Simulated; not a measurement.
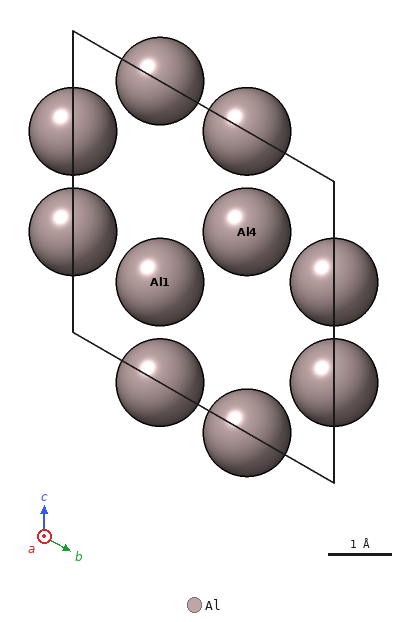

Fig. 1: The input geometry (spheres-only view of the cell of the calculation, along the a axis; atoms are numbered from 1 in the order of the input). An atom can appear more than once, as a periodic image.

## Geometry relaxation of Al (part 1 of 2)

- system: Al (P6₃/mmc, 6 atoms in the cell)
- method: DFT PBEsol+D3(BJ), scalar-relativistic, plane waves, PAW, no spin polarisation

The structure derives from a Materials Project entry. It belongs to a series of runs on one base structure; here: 0 of 6 Al sites taken by B, cell and atoms relaxed. Figures and captions count atoms from 1; the log counts them from 0 in places.

## The input
```yaml
crystal:
  lattice:
    - [0.0, 0.0, -4.6479176761]
    - [-4.1853887785, -2.4164353379, 0.0]
    - [0.0, 4.8328706758, 0.0]
  atoms:
    - { symbol: Al, position: [0.25, 0.3333333333, 0.3333333333] }
    - { symbol: Al, position: [0.25, 0.6666666667, 0.0] }
    - { symbol: Al, position: [0.25, 0.0, 0.6666666667] }
    - { symbol: Al, position: [0.75, 0.6666666667, 0.6666666667] }
    - { symbol: Al, position: [0.75, 1.0, 0.3333333333] }
    - { symbol: Al, position: [0.75, 0.3333333333, 1.0] }
basis:
  ecutwfc: 420
kpoints:
  mp_grid: { grid: [6, 12, 12] }
hamiltonian:
  xc: pbesol
  dispersion: d3bj
scf:
  occupations: { method: gaussian, width: 0.1 }
output:
  forces: true
  stress: true
  eigenvalues: true
  write_density: true
  write_potential: true
  elf: true
  volumetric_format: npy
relax:
  adjacent_minimum: "off"
  f_tol: 0.015
  max_steps: 60
  cell: { stress_tol: 0.15 }
```

Machine: 1 thread of Intel Xeon @ 3.00GHz (Skylake/Cascade Lake), 16 GiB of memory available, shared host.

Launch command:
```bash
dft run input.yaml --threads 1 --pin off --max-ram 2560MiB --backend cpu --events-out ev --progress --plain --runs-dir out
```

## The program's output
```
Engine: dft, x86_64-unknown-linux-gnu
Pseudopotentials: kind: paw
Pseudopotential: Al, paw, valence charge 3, recommended cutoff 420 eV (normal), Al.paw
Functional definition: PBEsol
  exchange = pbesol_x
  correlation = pbesol_c
Crystal: 6 atoms, lattice volume = 94.015 Å³
Basis set: ecut = 420 eV, 1815 PW (Γ), exchange–correlation on 64×72×72 points (8 copies of the dense FFT grid, shifted against one another)
Bands: 15, of which v1, the nominal top of the filled ones, is band 9 counted from 1 (8 counted from 0)
Symmetry: 72 space group operations
Space group: P63/mmc (ITA 194), of the structure as read, at distance tolerance 4.5e-5 Å
k-points: 76 of 864
Non-local potential: Al, projectors of the file, l = 0: 2, l = 1: 2, l = 2: 1
PAW form: soft (Blöchl's): semilocal exchange-correlation on the pseudo side does not see the compensation charge
PAW frozen core: Al, regenerated for the run's functional, and the local potential with it (the file was generated under x = pbe(κ = 0.804, μ = 0.2195149727645171), c = pbe(β = 0.06672455060314922))
PAW one-centre angular grid: Al, 110 points (default); XC on 64 Gauss nodes
Initial density: superposition of atomic densities (neutral atoms: chi_scale 0, normalization atom), corrected by the library's trained network
Initial wavefunctions: pseudopotential atomic-orbital guess
Functional: x = pbesol(κ = 0.804, μ = 0.12345679012345678), c = pbesol(β = 0.046)
SCF iter   1: F=—  HF=-3149.084141 eV  |F-HF|=—  |Δ(HF+E_count)|=         —  Δρ=2.23e-3  dr2=5.34e-3  ethr=1.77e-3  ⟨swp⟩=7.2  Hψ=18303  notcnv=0  defer=56
automatic band count: the SCF goes on with 21 bands, as 15 were too few: the levels above may hold too much charge
preconditioner: auto → Kerker (q_TF=auto, 2.071 Å⁻¹)  [metal: Δε(μ)=0.024 eV  Ē_g=9.037 eV  σ=0.100 eV  W_gap=0.14  n_scr=20 (ndim 8)  ℏωp=16.2 eV  f_vac=0.000  D(μ)=2.40/eV (n_scr^D=20)]
SCF iter   2: F=—  HF=-3149.083111 eV  |F-HF|=—  |Δ(HF+E_count)|=   1.03e-3  Δρ=1.32e-3  dr2=1.90e-3  ethr=2.97e-5  ⟨swp⟩=1.0  Hψ=2204  notcnv=0  defer=80
SCF iter   3: F=—  HF=-3149.082480 eV  |F-HF|=—  |Δ(HF+E_count)|=   6.31e-4  Δρ=1.20e-4  dr2=1.67e-5  ethr=1.06e-5  ⟨swp⟩=1.7  Hψ=1607  notcnv=0  defer=80
SCF iter   4: F=—  HF=-3149.082483 eV  |F-HF|=—  |Δ(HF+E_count)|=   2.94e-6  Δρ=5.06e-5  dr2=2.40e-6  ethr=9.25e-8  ⟨swp⟩=1.5  Hψ=1546  notcnv=0  defer=80
iter 5 did not close the SCF: its close was put off for the readings that it lacked (scf_convergence_deferred on its scf_iter line)
SCF iter   5: F=-3149.082482 eV  HF=-3149.082482 eV  |F-HF|=6.96e-10  |Δ(HF+E_count)|=   7.01e-7  Δρ=2.68e-6  dr2=3.86e-9  ethr=1.33e-8  ⟨swp⟩=2.0  Hψ=1902  notcnv=0  defer=80
SCF iter   6: F=-3149.082482 eV  HF=-3149.082482 eV  |F-HF|=3.32e-11  |Δ(HF+E_count)|=  9.11e-10  Δρ=4.94e-7  dr2=1.79e-10  ethr=2.14e-11  ⟨swp⟩=9.4  Hψ=9536  notcnv=0
SCF 1 converged in 6 iterations: F = -3149.082482 eV  dr2 = 1.79e-10
  greatest PAW one-centre occupation: 0.458 electrons in one spin orbital (limit 2), on the Al atom at site 5 (counted from 0), in its partial waves of l = 0
relax step   1: F+E_penalty+E_count = -3149.08248183 eV  Δ(F+E_penalty+E_count) = +0.000e0 eV  max|allowed force component| = 2.686e-17 eV/Å  Δτ_max = 0.0000 Å  P = +0.091 GPa  Ω = 94.015 Å³  (6 SCF iters, accepted)
Crystal: 6 atoms, lattice volume = 94.030 Å³
Basis set: ecut = 420 eV, 1833 PW (Γ), exchange–correlation on 64×72×72 points (8 copies of the dense FFT grid, shifted against one another)
Bands: 21, of which v1, the nominal top of the filled ones, is band 9 counted from 1 (8 counted from 0)
Initial density: handed on by an earlier stage of this run
Initial wavefunctions: those handed on with the density
iter 1 solved again at ethr=4.85e-6 eV; its pass at ethr=3.10e-3 eV (dr2=8.73e-4 eV) is discarded
SCF iter   1: F=—  HF=-3149.087415 eV  |F-HF|=—  |Δ(HF+E_count)|=         —  Δρ=8.83e-4  dr2=8.96e-4  ethr=4.85e-6  ⟨swp⟩=2.8  Hψ=9684  notcnv=0
preconditioner: auto → Kerker (q_TF=auto, 2.071 Å⁻¹)  [metal: Δε(μ)=0.016 eV  Ē_g=9.041 eV  σ=0.100 eV  W_gap=0.09  n_scr=20 (ndim 8)  ℏωp=16.2 eV  f_vac=0.000  D(μ)=2.37/eV (n_scr^D=20)]
SCF iter   2: F=—  HF=-3149.087224 eV  |F-HF|=—  |Δ(HF+E_count)|=   1.92e-4  Δρ=5.35e-4  dr2=3.30e-4  ethr=4.85e-6  ⟨swp⟩=1.0  Hψ=1596  notcnv=0
SCF iter   3: F=—  HF=-3149.087147 eV  |F-HF|=—  |Δ(HF+E_count)|=   7.62e-5  Δρ=1.16e-5  dr2=4.93e-8  ethr=3.33e-9  ⟨swp⟩=9.5  Hψ=11270  notcnv=0
SCF iter   4: F=-3149.087148 eV  HF=-3149.087148 eV  |F-HF|=8.13e-10  |Δ(HF+E_count)|=   1.25e-7  Δρ=2.24e-6  dr2=2.65e-9  ethr=2.74e-10  ⟨swp⟩=4.6  Hψ=6404  notcnv=0
the search or the solves at the SCF's close seem to have found levels that the self-consistency loop had missed (the run counts 2). By its estimate they hold under 1e-12 electrons; where the run keeps them, the occupations were computed again with them
SCF 2 converged in 4 iterations: F = -3149.087148 eV  dr2 = 2.65e-9
relax step   2: F+E_penalty+E_count = -3149.08714751 eV  Δ(F+E_penalty+E_count) = -4.666e-3 eV  max|allowed force component| = 1.330e-17 eV/Å  Δτ_max = 0.0000 Å  P = +0.045 GPa  Ω = 94.030 Å³  energy of the carried Pulay correction = -2.316e-5 eV  (4 SCF iters, dr2 threshold 6.00e-7 eV, accepted)
Crystal: 6 atoms, lattice volume = 94.082 Å³
iter 1 solved again at ethr=1.10e-7 eV; its pass at ethr=3.10e-3 eV (dr2=1.98e-5 eV) is discarded
SCF iter   1: F=—  HF=-3149.087249 eV  |F-HF|=—  |Δ(HF+E_count)|=         —  Δρ=1.33e-4  dr2=2.06e-5  ethr=1.10e-7  ⟨swp⟩=2.5  Hψ=8714  notcnv=0
preconditioner: auto → Kerker (q_TF=auto, 2.071 Å⁻¹)  [metal: Δε(μ)=0.017 eV  Ē_g=9.036 eV  σ=0.100 eV  W_gap=0.10  n_scr=20 (ndim 8)  ℏωp=16.2 eV  f_vac=0.000  D(μ)=2.35/eV (n_scr^D=20)]
SCF iter   2: F=—  HF=-3149.087277 eV  |F-HF|=—  |Δ(HF+E_count)|=   2.83e-5  Δρ=8.20e-5  dr2=7.78e-6  ethr=1.10e-7  ⟨swp⟩=1.0  Hψ=1596  notcnv=0
SCF iter   3: F=-3149.087274 eV  HF=-3149.087274 eV  |F-HF|=1.66e-9  |Δ(HF+E_count)|=   2.75e-6  Δρ=2.61e-6  dr2=3.93e-9  ethr=9.89e-10  ⟨swp⟩=7.2  Hψ=8530  notcnv=0
the search or the solves at the SCF's close seem to have found levels that the self-consistency loop had missed (the run counts 1). By its estimate they hold under 1e-12 electrons; where the run keeps them, the occupations were computed again with them
SCF 3 converged in 3 iterations: F = -3149.087274 eV  dr2 = 3.93e-9
relax step   3: F+E_penalty+E_count = -3149.08727411 eV  Δ(F+E_penalty+E_count) = -1.266e-4 eV  max|allowed force component| = 3.000e-17 eV/Å  Δτ_max = 0.0000 Å  P = +0.003 GPa  Ω = 94.082 Å³  energy of the carried Pulay correction = -4.213e-5 eV  (3 SCF iters, dr2 threshold 1.78e-7 eV, accepted)
Initial wavefunctions: pseudopotential atomic-orbital guess (no wavefunctions were taken with the density)
iter 1 solved again at ethr=4.53e-8 eV; its pass at ethr=3.10e-3 eV (dr2=8.16e-6 eV) is discarded
SCF iter   1: F=—  HF=-3149.087318 eV  |F-HF|=—  |Δ(HF+E_count)|=         —  Δρ=1.09e-5  dr2=1.85e-8  ethr=4.53e-8  ⟨swp⟩=2.6  Hψ=14341  notcnv=0
preconditioner: auto → Kerker (q_TF=auto, 2.071 Å⁻¹)  [metal: Δε(μ)=0.017 eV  Ē_g=9.036 eV  σ=0.100 eV  W_gap=0.10  n_scr=20 (ndim 8)  ℏωp=16.2 eV  f_vac=0.000  D(μ)=2.36/eV (n_scr^D=20)]
SCF iter   2: F=—  HF=-3149.087350 eV  |F-HF|=—  |Δ(HF+E_count)|=   3.23e-5  Δρ=5.29e-6  dr2=2.64e-9  ethr=1.03e-10  ⟨swp⟩=2.0  Hψ=2314  notcnv=0
SCF iter   3: F=-3149.087350 eV  HF=-3149.087350 eV  |F-HF|=8.73e-11  |Δ(HF+E_count)|=  1.73e-10  Δρ=1.14e-6  dr2=2.99e-10  ethr=3.00e-12  ⟨swp⟩=7.7  Hψ=7466  notcnv=0
SCF 4 converged in 3 iterations: F = -3149.087350 eV  dr2 = 2.99e-10
relax step   4: F+E_penalty+E_count = -3149.08735016 eV  Δ(F+E_penalty+E_count) = -7.605e-5 eV  max|allowed force component| = 1.291e-17 eV/Å  Δτ_max = 0.0000 Å  P = +0.005 GPa  Ω = 94.082 Å³  stress off target by 5.51e-3 GPa  SCF on the basis re-selected at this cell (its energy is not comparable with the rows above)  (3 SCF iters)
```

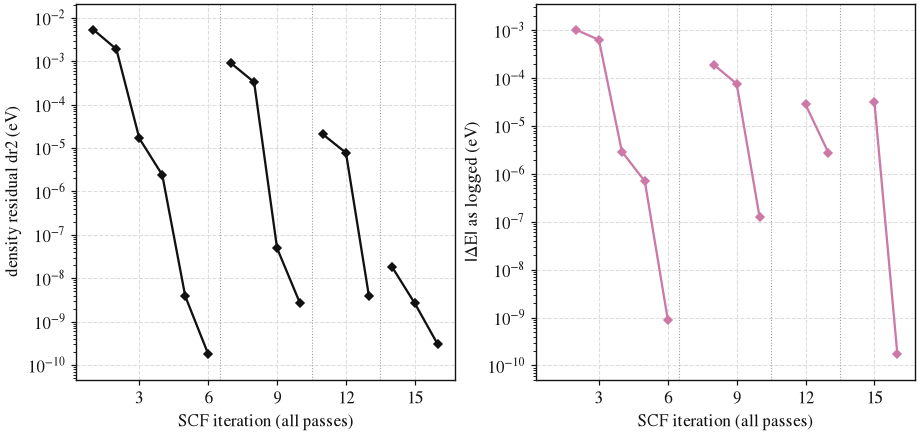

Fig. 2: Convergence of the self-consistent field: density residual dr2 and size of the energy change against the SCF iteration. The dotted lines part the SCF passes of the relaxation: geometry steps, rejected trials and re-solves on a re-selected basis. The passes take 6, 4, 3 and 3 iterations.

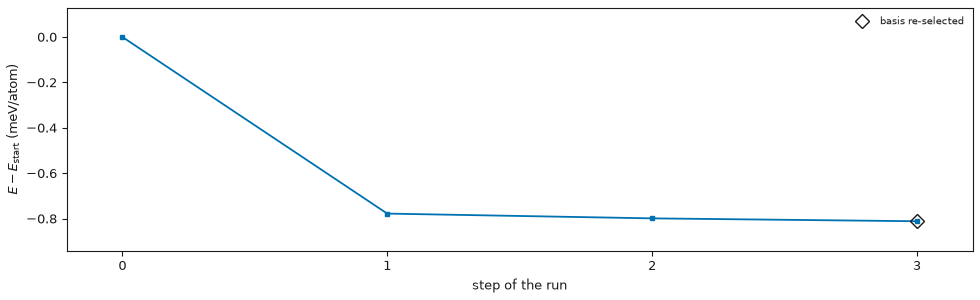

Fig. 3: Progress of the relaxation, step by step (the first geometry is step 0 here and step 1 in the log).

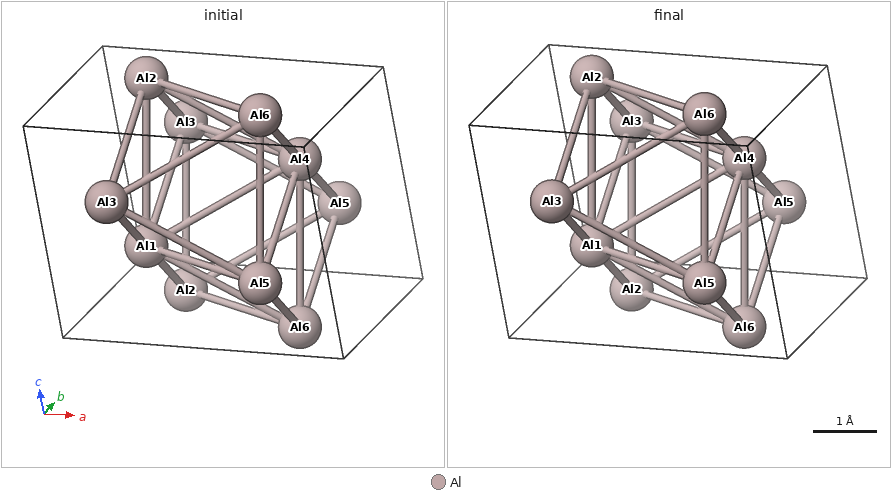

Fig. 4: Before (left) and after (right) the relaxation, at one scale (ball-and-stick view of the cell of the calculation, seen slightly off an axis). The atoms keep their places relative to the cell (all moves are under 0.005 Å). The drawn cell changes as follows: a 4.648 → 4.611 Å (−0.8 %), b = c 4.833 → 4.854 Å (+0.4 %); the volume changes by +0.1 %. Among the contacts that change: Al1–Al2 2.790 → 2.802 Å, Al1–Al4 2.828 → 2.817 Å. The space group stays P6_3/mmc (No. 194). After 2 geometry steps the energy has fallen by 0.8 meV per atom. All forces vanish by symmetry, so only the cell relaxes. Pressure: 0.09 GPa at the start and 0.01 GPa at the end. A last SCF at the same geometry on a re-selected plane-wave basis shifts the energy by next to nothing (0.0 meV per atom). (Atoms are counted from 1 in the order of the input.)

Run time: the PBEsol+D3(BJ) cell relaxation behind this (6 atoms in its input) took 25 s of wall time on one thread of Intel Xeon Platinum 8124M (Skylake/Cascade Lake). The machine was shared, so the time is rough. The program was a development build.
